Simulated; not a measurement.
# Lattice thermal conductivity of CdF₂ from first principles

CdF₂, cubic, space group Fm3̄m (No. 225), with a = 5.298 Å. LDA force constants from the program, at the computed lattice constants; third-order terms from a 4 × 4 × 4 supercell, between atoms up to 4.7 Å apart, 21 × 21 × 21 phonon wavevectors.

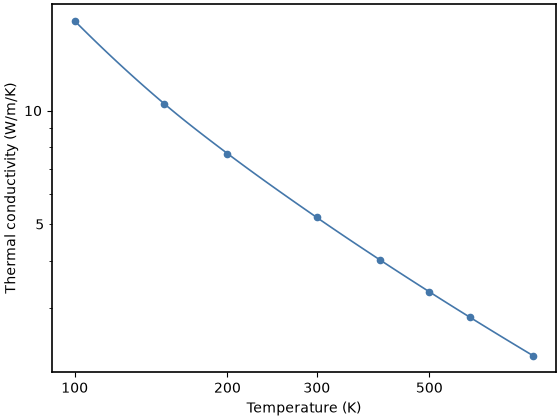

At 300 K the lattice conducts 5.2 W/m/K. From 300 K up the conductivity falls as T to the power −0.86, near but not exactly 1/T. Heat carried by coherences between modes is counted too, which can flatten the curve where phonons are strongly damped. Three-phonon scattering and scattering by natural isotopes are included in the relaxation-time approximation, which counts normal processes as resistive and so tends to lie low. Four-phonon processes, which would lower the values, aren't included, nor are surfaces and defects, which limit real samples at low temperature.

The run (finite-displacement phonons and thermal conductivity, LDA, CdF2, 3 atoms in the unit cell, k-mesh 8×8×8, cutoff 420 eV, q-mesh 8×8×8, third-order supercell 4×4×4, dense mesh 21×21×21) took 13 min on 1 × NVIDIA GB200 with 18 threads of Arm Neoverse V2, shared host.
